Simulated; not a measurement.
# Atoms in Cs₂O₂

Cs₂O₂, orthorhombic, space group Immm (No. 71), with a = 4.272 Å, b = 6.365 Å and c = 7.440 Å. Cell and atoms were relaxed with PBEsol.

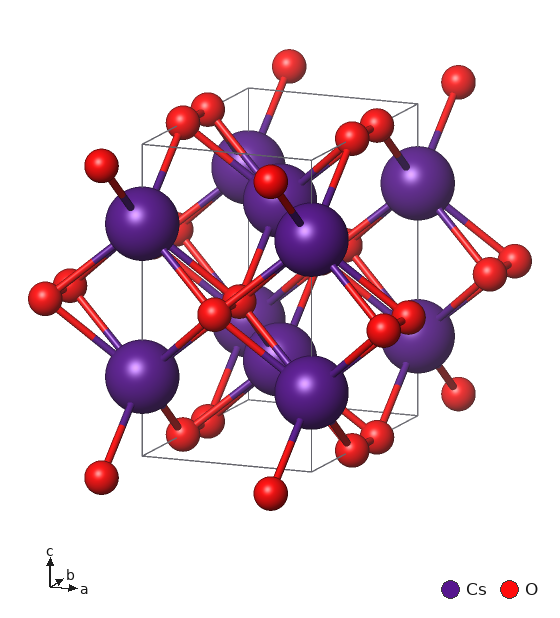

The frame is the conventional cell. Atoms beyond the cell are drawn where they complete the neighbours of those inside.

Each Cs has six O neighbours, four at 2.91 Å and two at 3.09 Å. Each O is bound to six Cs and one O. Taken together, the bonds run through the whole crystal in three dimensions.

The conventional cell holds 4 formula units in 202.3 Å³, which makes a density of 4.89 g/cm³. The run says nothing on whether this crystal structure is the stable one.

Measured cost: 56 s on 1 thread of Arm Neoverse V1, shared host (cell relaxation, PBEsol, CsO, 4 atoms, k-mesh 7×7×7, cutoff 420 eV).
